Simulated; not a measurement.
## Cost against accuracy in the optics of InP

Settings are changed, step by step, from a base run on InP. The cell comes from an older database entry, whose edges can differ from later determinations, mostly by under a per cent.

Calculated with an electronic-structure code; DFT, PBE, plane-wave PAW, default files, scalar-relativistic, independent-particle optical response without local fields.

The database entry behind the starting cell differs from later determinations by our own check (0.1 to 0.3 % short, probably kX units), so it need not match the best structure at ambient conditions.

In doubt: masses and optical values from hybrid runs of this build are listed as unsure, which bears on optical spectra.

## (1) The starting structure

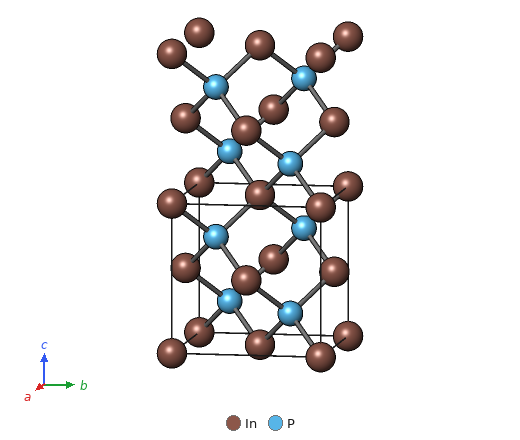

Start, viewed slightly off an axis; indium brown, phosphorus blue. 1×1×2 cells are drawn. This picture shows the conventional cell, with its axes. Bonds to atoms that aren't drawn are left out. Some periodic images of atoms are drawn too.

## (2) Spectrum

With the density converged, the vertical transitions are summed over the zone.

The input, input.yaml:

```yaml
crystal:
  lattice:
    - [0.0, 2.9305, 2.9305]
    - [2.9305, 0.0, 2.9305]
    - [2.9305, 2.9305, 0.0]
  atoms:
    - { symbol: In, position: [0.0, 0.0, 0.0] }
    - { symbol: P, position: [0.75, 0.75, 0.75] }
kpoints:
  mp_grid: { grid: [7, 7, 7] }
scf:
  occupations: { method: fixed }
hamiltonian:
  xc: pbe
  pseudopotentials: { kind: paw }
output:
  optics:
    e_range: [0, 20]
    de: 0.05
    sigma: 0.1
    nscf_kmesh: { grid: [10, 10, 10] }
    bands: { spectra_wanted_up_to: 20 }
```

Run with:

```console
$ dft run input.yaml --threads 4 --pin off --max-ram 8192MiB --backend cpu --events-out ev --progress --plain --runs-dir out
```

Numbers of over 12 decimals in the logs are rounded to 6 here.

What it wrote:

```text
[...]
Crystal: 2 atoms, lattice volume = 50.333 Å³
Basis set: ecut = 420 eV, 941 PW (Γ)
Bands: 13, of which v1, the nominal top of the filled ones, is band 9 counted from 1 (8 counted from 0)
[...]
Space group: F-43m (ITA 216), of the structure as read, at distance tolerance 3.7e-5 Å
k-points: 20 of 343 (time reversal used)
[...]
preconditioner: auto → none  [insulator: Δε(μ)=0.702 eV  Ē_g=14.743 eV  n_scr=14 (ndim 8)  ℏωp=22.2 eV  f_vac=0.021  ε∞_Penn≈3.3]
[...]
SCF 1 converged in 8 iterations: F = -6353.978111 eV  dr2 = 9.78e-12
[...]
SCF converged after 8 iterations
Free energy (F): -6353.978111 eV
[...]
Fermi energy:    6.998129 eV
[...]
(head of the table of spectra)
# eps_inf(xx yy zz) = 11.393923 11.393923 11.393923
# eps_inf_bands = all
# eps_inf_summed_bands(xx yy zz) = 11.323567 11.323567 11.323567
# eps_inf_completed(xx yy zz) = 11.393923 11.393923 11.393923
# k_sum = mesh_cells
# eps2_relative_error = 0.0023
# eps_inf_relative_error = 0.0037
# f_sum_n_eff(xx yy zz) = 12.796312 12.796312 12.796312 of n_electrons = 18.000000
# f_sum_n_eff_momentum_only(xx yy zz) = 9.853826 9.853826 9.853826
# n_bands = 35
# n_bands_set_by = photon_energy
# valid_up_to_ev = 30.575859
# evaluated_top_ev = 47.950000
# all_electron_strengths = true
# band_completion = completed
# lanczos_steps = 7
# wanted_up_to_ev = 20.000000
# change_inside_cells = 0.0009 (estimated)
```

The job ended after 6.8 s (4 threads of Arm Neoverse V2, shared host; peak memory 0.61 GiB; 25 s of CPU time).

This step gave:

- electronic dielectric constant ε∞, mean over x, y and z (by symmetry where fewer were run): 11.39
- absorption onset, first axis (α over 10⁴ cm⁻¹, or the direct gap if that lies higher): 0.8193 eV
- main peak of Im epsilon, first axis: 4.297 eV
- centre of weight of the strongest loss peak in the window: 14.12 eV
- photocurrent from vertical transitions in a film 500 nm thick on a perfect mirror (two passes), AM1.5G, no front reflection, all carriers collected: 54.08 mA/cm²
- least direct gap on the mesh: 0.7148 eV
- bands summed: 35
- spectra valid up to: 30.58 eV
- program's estimate of the k-sum error in Im epsilon: 0.23 %
- electrons in the f-sum: 12.80

The Im ε, any direction has structure finer than the step of the table below, so its rows give means over 2 eV, whole bins alone (the curve runs from 0 to 20 eV). Peaks (eV: height): 2.5: 12.6, 4.3: 32.4, 5.6: 12.7.

Table of Im ε, any direction by photon energy; means over each step:

```
photon energy (eV)  Im ε, any direction
                 2                 5.36
                 4                 14.7
                 6                 7.70
                 8                 2.49
                10                 1.08
                12                0.499
                14                0.245
                16                0.240
                18                0.296
```

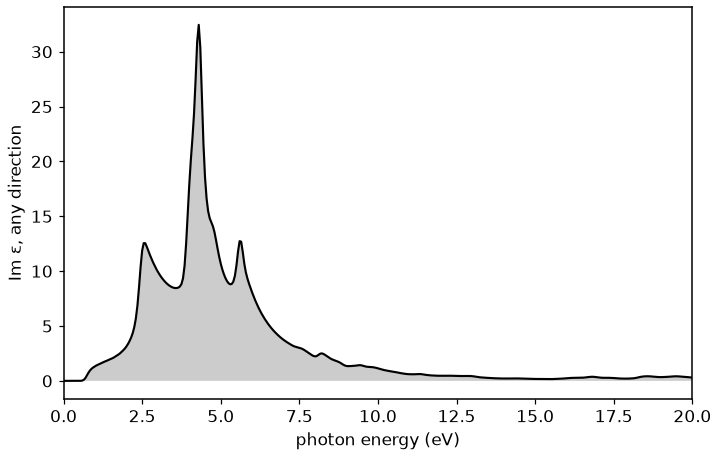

Im ε, any direction, plotted against photon energy.

## (3) Base functional on a coarse mesh, 7×7×7

To tell the functional's effect from that of the sum over k, the base functional is repeated as a sum at the points of a coarse mesh.

input.yaml, the sections that differ from step 2:

```yaml
kpoints:
  mp_grid: { grid: [5, 5, 5] }
scf:
  occupations: { method: fixed }
  n_extra_bands: 12
output:
  optics:
    e_range: [0, 15]
    de: 0.05
    sigma: 0.2
    nscf_kmesh: { grid: [7, 7, 7] }
    kdotp_interpolation: "off"
    bands: scf
# crystal, hamiltonian: as in step 2
```

What it wrote:

```text
[...]
Crystal: 2 atoms, lattice volume = 50.333 Å³
Basis set: ecut = 420 eV, 941 PW (Γ)
Bands: 21, of which v1, the nominal top of the filled ones, is band 9 counted from 1 (8 counted from 0)
[...]
k-points: 10 of 125 (time reversal used)
[...]
SCF 1 converged in 8 iterations: F = -6353.947575 eV  dr2 = 9.88e-12
[...]
SCF converged after 8 iterations
Free energy (F): -6353.947575 eV
[...]
Fermi energy:    7.012726 eV
[...]
(head of the table of spectra)
# eps_inf(xx yy zz) = 17.413385 17.413385 17.413385
# eps_inf_bands = summed_by_request
# eps_inf_summed_bands(xx yy zz) = 17.413385 17.413385 17.413385
# k_sum = mesh_points (output.optics.kdotp_interpolation: off)
# eps_inf_relative_error = 0.4958
# f_sum_n_eff(xx yy zz) = 9.560724 9.560724 9.560724 of n_electrons = 18.000000
# f_sum_n_eff_momentum_only(xx yy zz) = 8.644734 8.644734 8.644734
# n_bands = 21
# valid_up_to_ev = 16.444667
# evaluated_top_ev = 36.850000
# all_electron_strengths = true
```

Elapsed: 1.5 s, on 4 threads; peak memory 0.3 GiB.

This step gave:

```
electronic dielectric constant ε∞, mean over x, y and z (by symmetry where fewer were run) : 17.41
least direct gap on the mesh                                                               : 0.7102 eV
bands summed                                                                               : 21
spectra valid up to                                                                        : 16.44 eV
electrons in the f-sum                                                                     : 9.561
```

The sum runs over mesh points 0.27 Å⁻¹ apart with no interpolation, so peaks are partly noise of the mesh and static values carry its error.

The runs together. Table of Im ε by photon energy; read off at these points:

| photon energy (eV) | base run | base functional on a coarse mesh, 7×7×7 |
| --- | --- | --- |
| 0.0 | 0 | 0 |
| 2.0 | 3.14 | 11.4 |
| 2.4 | 8.50 | 18.8 |
| 2.6 | 12.5 | 11.4 |
| 4.0 | 17.9 | 18.6 |
| 4.2 | 27.4 | 24.1 |
| 4.3 | 32.4 | 23.7 |
| 5.6 | 12.7 | 14.6 |
| 6.0 | 8.04 | 10.9 |
| 8.0 | 2.23 | 2.36 |
| 10.0 | 1.14 | 0.852 |
| 12.0 | 0.461 | 0.385 |
| 14.0 | 0.212 | 0.178 |
| 16.0 | 0.238 | - |
| 18.0 | 0.211 | - |
| 20.0 | 0.293 | - |

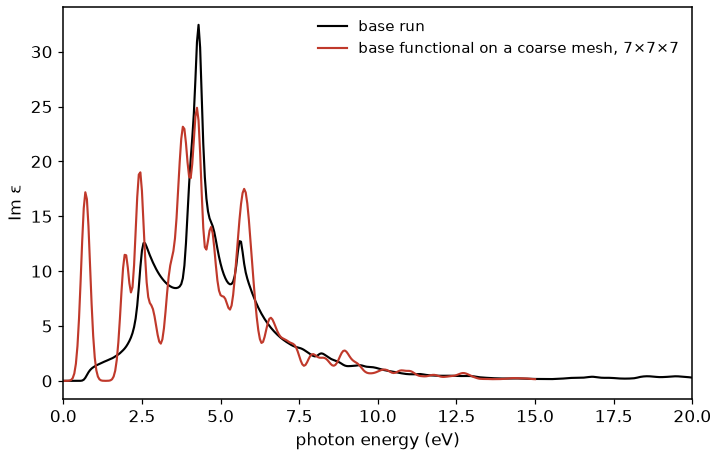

Im ε against photon energy.

ε∞ goes from 11.4 to 17.4 and the least direct gap goes from 0.715 to 0.710 eV, in 22 % of the base run's time. The lines are 0.2 eV wide here and 0.1 eV there, which moves peaks by itself. This run lacks the estimate for the higher bands; the summed bands alone gave 11.3 in the other.

## (4) Hybrid HSE06

With a share of exact exchange the empty bands move up; the electron-hole attraction is still left out at this level.

This step: DFT, HSE06, plane-wave PAW, default files, scalar-relativistic, independent-particle optical response without local fields.

input.yaml, the sections that differ from step 3:

```yaml
hamiltonian:
  xc: hse06
  pseudopotentials: { kind: paw }
output:
  optics:
    e_range: [0, 15]
    de: 0.05
    sigma: 0.2
    nscf_kmesh: { grid: [8, 8, 8] }
    bands: scf
# crystal, kpoints, scf: as in step 3
```

What it wrote:

```text
[...]
Crystal: 2 atoms, lattice volume = 50.333 Å³
Basis set: ecut = 420 eV, 941 PW (Γ)
Bands: 21, of which v1, the nominal top of the filled ones, is band 9 counted from 1 (8 counted from 0)
[...]
k-points: 10 of 125 (time reversal used)
[...]
SCF 3 converged in 7 iterations: F = -6358.482107 eV  dr2 = 7.39e-12
[...]
SCF 4 converged in 2 iterations: F = -6358.482107 eV  dr2 = 3.70e-12
[...]
Free energy (F): -6358.482107 eV
[...]
Fermi energy:    6.583663 eV
[...]
(head of the table of spectra)
# eps_inf(xx yy zz) = 8.736676 8.736676 8.736676
# eps_inf_bands = summed_by_request
# eps_inf_summed_bands(xx yy zz) = 8.736676 8.736676 8.736676
# k_sum = mesh_points (a hybrid's exchange is known at the k-points alone)
# f_sum_n_eff(xx yy zz) = 10.532907 10.532907 10.532907 of n_electrons = 18.000000
# f_sum_n_eff_momentum_only(xx yy zz) = 7.464227 7.464227 7.464227
# n_bands = 21
# valid_up_to_ev = 10.318853
# loss_band_truncation_warned_of = loss_summed_bands_xx loss_summed_bands_yy loss_summed_bands_zz
# evaluated_top_ev = 40.350000
# all_electron_strengths = true
```

Elapsed: 6.3 min, on 4 threads; peak memory 0.95 GiB.

This step gave:

- electronic dielectric constant ε∞, mean over x, y and z (by symmetry where fewer were run): 8.737
- least direct gap on the mesh: 1.513 eV
- spectra valid up to: 10.32 eV
- electrons in the f-sum: 10.53

The sum runs over mesh points 0.23 Å⁻¹ apart with no interpolation, so peaks are partly noise of the mesh and static values carry its error.

The runs together. The Im ε by photon energy; read off at these points:

| photon energy (eV) | yardstick | hybrid HSE06 |
| --- | --- | --- |
| 0.00 | 0 | 0 |
| 0.50 | 5.71 | 0 |
| 0.70 | 17.2 | 0 |
| 1.00 | 2.11 | 0.00454 |
| 1.50 | 0.0485 | 3.25 |
| 2.00 | 11.4 | 0.00906 |
| 2.50 | 17.3 | 3.98 |
| 3.00 | 4.19 | 2.74 |
| 3.50 | 11.8 | 7.40 |
| 3.80 | 23.2 | 2.25 |
| 4.00 | 18.6 | 6.31 |
| 4.25 | 24.9 | 10.2 |
| 4.50 | 12.2 | 14.3 |
| 5.00 | 7.81 | 19.9 |
| 5.15 | 7.47 | 25.9 |
| 5.50 | 11.1 | 11.8 |
| 5.75 | 17.5 | 8.17 |
| 6.00 | 10.9 | 4.28 |
| 6.50 | 5.26 | 18.6 |
| 7.00 | 3.84 | 4.30 |
| 7.50 | 2.26 | 4.48 |
| 8.00 | 2.36 | 3.30 |
| 8.50 | 1.54 | 1.37 |
| 9.00 | 2.66 | 2.79 |
| 9.50 | 1.12 | 2.18 |
| 10.00 | 0.852 | 2.33 |
| 10.50 | 0.714 | - |
| 11.00 | 0.907 | - |
| 11.50 | 0.410 | - |
| 12.00 | 0.385 | - |
| 12.50 | 0.522 | - |
| 13.00 | 0.410 | - |
| 13.50 | 0.168 | - |
| 14.00 | 0.178 | - |
| 14.50 | 0.230 | - |
| 15.00 | 0.154 | - |

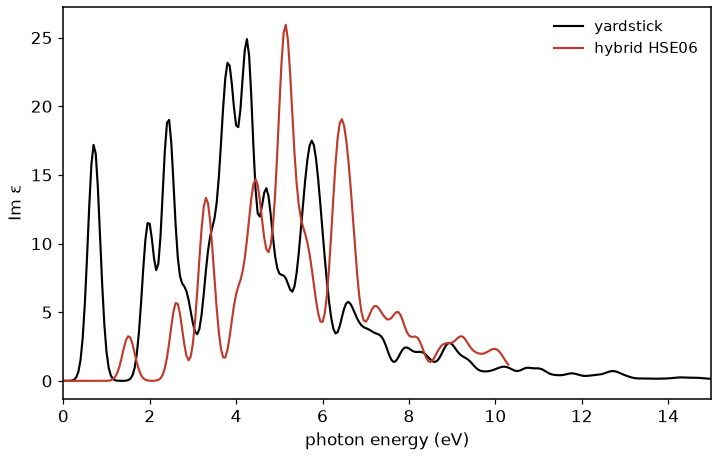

Im ε, plotted against photon energy.

Against “base functional on a coarse mesh, 7×7×7”: ε∞ goes from 17.4 to 8.74 and the least direct gap goes from 0.710 to 1.51 eV, at 257 times that run's time.

## (5) Functional r2SCAN

Against step 2, at the same geometry, the functional and the cutoff change.

Total energies of two functionals don't compare. The cutoff isn't typed and follows the default for these files.

One rung up from the GGA: a meta-GGA.

This step: DFT, r2SCAN, plane-wave PAW, default files, scalar-relativistic, independent-particle optical response without local fields.

The input, input.yaml:

```yaml
crystal:
  lattice:
    - [0.0, 2.9305, 2.9305]
    - [2.9305, 0.0, 2.9305]
    - [2.9305, 2.9305, 0.0]
  atoms:
    - { symbol: In, position: [0.0, 0.0, 0.0] }
    - { symbol: P, position: [0.75, 0.75, 0.75] }
kpoints:
  mp_grid: { grid: [7, 7, 7] }
scf:
  occupations: { method: fixed }
hamiltonian:
  xc: r2scan
  pseudopotentials: { kind: paw }
output:
  optics:
    e_range: [0, 20]
    de: 0.05
    sigma: 0.1
    nscf_kmesh: { grid: [10, 10, 10] }
    bands: { spectra_wanted_up_to: 20 }
```

What it wrote:

```text
[...]
Crystal: 2 atoms, lattice volume = 50.333 Å³
Basis set: ecut = 500 eV, 1243 PW (Γ), exchange–correlation on 128×128×128 points (64 copies of the dense FFT grid, shifted against one another)
Bands: 13, of which v1, the nominal top of the filled ones, is band 9 counted from 1 (8 counted from 0)
[...]
k-points: 20 of 343 (time reversal used)
[...]
SCF 1 converged in 9 iterations: F = -6371.729557 eV  dr2 = 4.15e-13
[...]
SCF converged after 9 iterations
Free energy (F): -6371.729557 eV
[...]
Fermi energy:    6.819520 eV
[...]
(head of the table of spectra)
# eps_inf(xx yy zz) = 9.622101 9.622101 9.622101
# eps_inf_bands = all
# eps_inf_summed_bands(xx yy zz) = 9.555358 9.555358 9.555358
# eps_inf_completed(xx yy zz) = 9.622101 9.622101 9.622101
# k_sum = mesh_cells
# eps2_relative_error = 0.0023
# eps_inf_relative_error = 0.0037
# f_sum_n_eff(xx yy zz) = 13.403186 13.403186 13.403186 of n_electrons = 18.000000
# f_sum_n_eff_momentum_only(xx yy zz) = 9.377928 9.377928 9.377928
# n_bands = 35
# n_bands_set_by = photon_energy
# valid_up_to_ev = 32.102777
# evaluated_top_ev = 49.800000
# all_electron_strengths = true
# band_completion = completed
# lanczos_steps = 8
# wanted_up_to_ev = 20.000000
# change_inside_cells = 0.0009 (estimated)
```

Elapsed: 13 s, on 4 threads; peak memory 0.74 GiB; 48 s of CPU time.

This step gave:

* electronic dielectric constant ε∞, mean over x, y and z (by symmetry where fewer were run): 9.622
* absorption onset, first axis (α over 10⁴ cm⁻¹, or the direct gap if that lies higher): 1.242 eV
* main peak of Im epsilon, first axis: 4.650 eV
* centre of weight of the strongest loss peak in the window: 14.69 eV
* photocurrent from vertical transitions in a film 500 nm thick on a perfect mirror (two passes), AM1.5G, no front reflection, all carriers collected: 37.73 mA/cm²
* least direct gap on the mesh: 1.164 eV
* bands summed: 35
* spectra valid up to: 32.10 eV
* electrons in the f-sum: 13.40

The Im ε has structure finer than the step of the table below, so its rows give means over 2 eV, whole bins alone (the curve runs from 0 to 20 eV). Peaks (eV: height): base run 2.5: 12.6, 4.3: 32.4, 5.6: 12.7; functional r2SCAN 4.7: 31.1.

The runs together. Im ε against photon energy; means over each step:

```csv
photon energy (eV),base run,functional r2SCAN
2,5.36,2.73
4,14.7,13.5
6,7.70,9.11
8,2.49,2.99
10,1.08,1.30
12,0.499,0.568
14,0.245,0.319
16,0.240,0.191
18,0.296,0.263
```

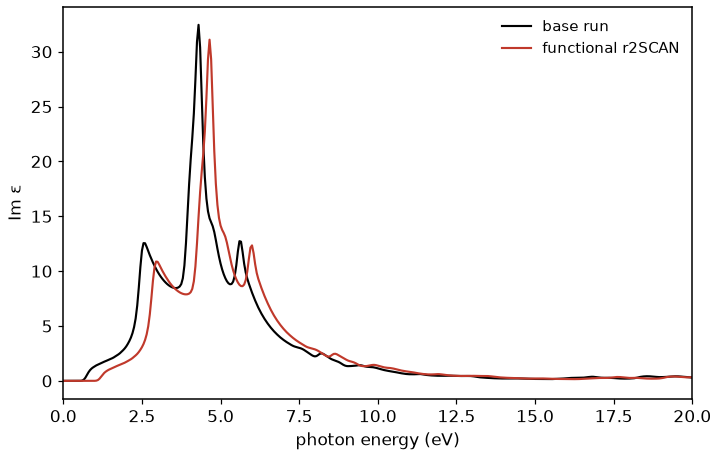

Im ε, plotted against photon energy.

ε∞ goes from 11.4 to 9.62, the least direct gap goes from 0.715 to 1.16 eV, the onset goes from 0.819 to 1.24 eV and the main peak goes from 4.30 to 4.65 eV, at 1.9 times the base run's time.

## (6) Functional LDA

The cell stays as it is, so only the potential changes with the functional.

This step: DFT, LDA, plane-wave PAW, default files, scalar-relativistic, independent-particle optical response without local fields.

Edit input.yaml of step 5 so:

```diff
@@ -13,3 +13,3 @@
 hamiltonian:
-  xc: r2scan
+  xc: lda
   pseudopotentials: { kind: paw }
```

What it wrote:

```text
[...]
Crystal: 2 atoms, lattice volume = 50.333 Å³
Basis set: ecut = 420 eV, 941 PW (Γ)
Bands: 13, of which v1, the nominal top of the filled ones, is band 9 counted from 1 (8 counted from 0)
[...]
k-points: 20 of 343 (time reversal used)
[...]
SCF 1 converged in 8 iterations: F = -6183.543716 eV  dr2 = 3.84e-12
[...]
SCF converged after 8 iterations
Free energy (F): -6183.543716 eV
[...]
Fermi energy:    6.744873 eV
[...]
(head of the table of spectra)
# eps_inf(xx yy zz) = 12.705676 12.705676 12.705676
# eps_inf_bands = all
# eps_inf_summed_bands(xx yy zz) = 12.635150 12.635150 12.635150
# eps_inf_completed(xx yy zz) = 12.705676 12.705676 12.705676
# k_sum = mesh_cells
# eps2_relative_error = 0.0025
# eps_inf_relative_error = 0.0037
# f_sum_n_eff(xx yy zz) = 12.843098 12.843098 12.843098 of n_electrons = 18.000000
# f_sum_n_eff_momentum_only(xx yy zz) = 9.882247 9.882247 9.882247
# n_bands = 35
# n_bands_set_by = photon_energy
# valid_up_to_ev = 30.434670
# evaluated_top_ev = 47.700000
# all_electron_strengths = true
# band_completion = completed
# lanczos_steps = 7
# wanted_up_to_ev = 20.000000
# change_inside_cells = 0.0009 (estimated)
```

Run time: 6.9 s. Hardware: 4 threads; peak memory 0.61 GiB; 25 s of CPU time.

This step gave:

```
electronic dielectric constant ε∞, mean over x, y and z (by symmetry where fewer were run)                                                          : 12.71
absorption onset, first axis (α over 10⁴ cm⁻¹, or the direct gap if that lies higher)                                                               : 0.6193 eV
main peak of Im epsilon, first axis                                                                                                                 : 4.171 eV
centre of weight of the strongest loss peak in the window                                                                                           : 14.04 eV
photocurrent from vertical transitions in a film 500 nm thick on a perfect mirror (two passes), AM1.5G, no front reflection, all carriers collected : 61.21 mA/cm²
least direct gap on the mesh                                                                                                                        : 0.4806 eV
spectra valid up to                                                                                                                                 : 30.43 eV
program's estimate of the k-sum error in Im epsilon                                                                                                 : 0.25 %
electrons in the f-sum                                                                                                                              : 12.84
```

The Im ε has structure finer than the step of the table below, so its rows give means over 2 eV, whole bins alone (the curve runs from 0 to 20 eV). Peaks (eV: height): base run 2.5: 12.6, 4.3: 32.4, 5.6: 12.7; functional LDA 2.4: 13.6, 4.2: 33.0, 5.5: 12.8.

The runs together. The Im ε by photon energy; means over each step:

| photon energy (eV) | base run | functional LDA |
| --- | --- | --- |
| 2 | 5.36 | 6.58 |
| 4 | 14.7 | 15.2 |
| 6 | 7.70 | 7.38 |
| 8 | 2.49 | 2.35 |
| 10 | 1.08 | 1.02 |
| 12 | 0.499 | 0.489 |
| 14 | 0.245 | 0.241 |
| 16 | 0.240 | 0.258 |
| 18 | 0.296 | 0.301 |

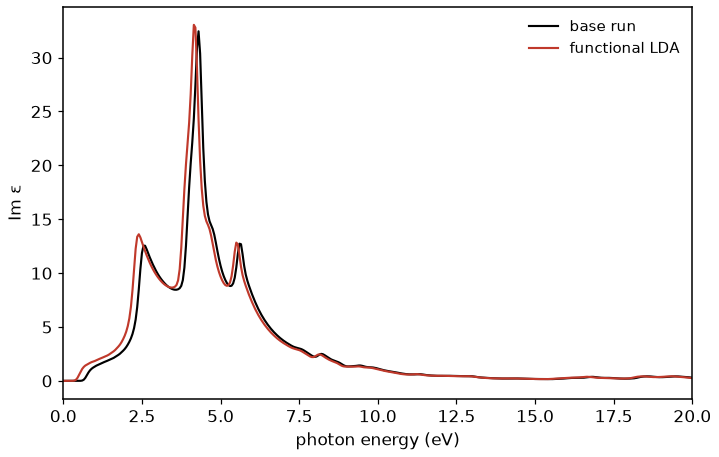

Im ε against photon energy.

ε∞ goes from 11.4 to 12.7, the least direct gap goes from 0.715 to 0.481 eV, the onset goes from 0.819 to 0.619 eV and the main peak goes from 4.30 to 4.17 eV, at about the same cost.

[end of part 1 of 2]

[Logs are printed without paths, hosts, clocks, repeated set-up lines and the standing remarks that a program may print on its own settings, such as how far it seeks lower states.]

[Hosts, paths, dates, database ids (printed as entryN), source tags and the programs' standing remarks are cut or masked in the printed files.]
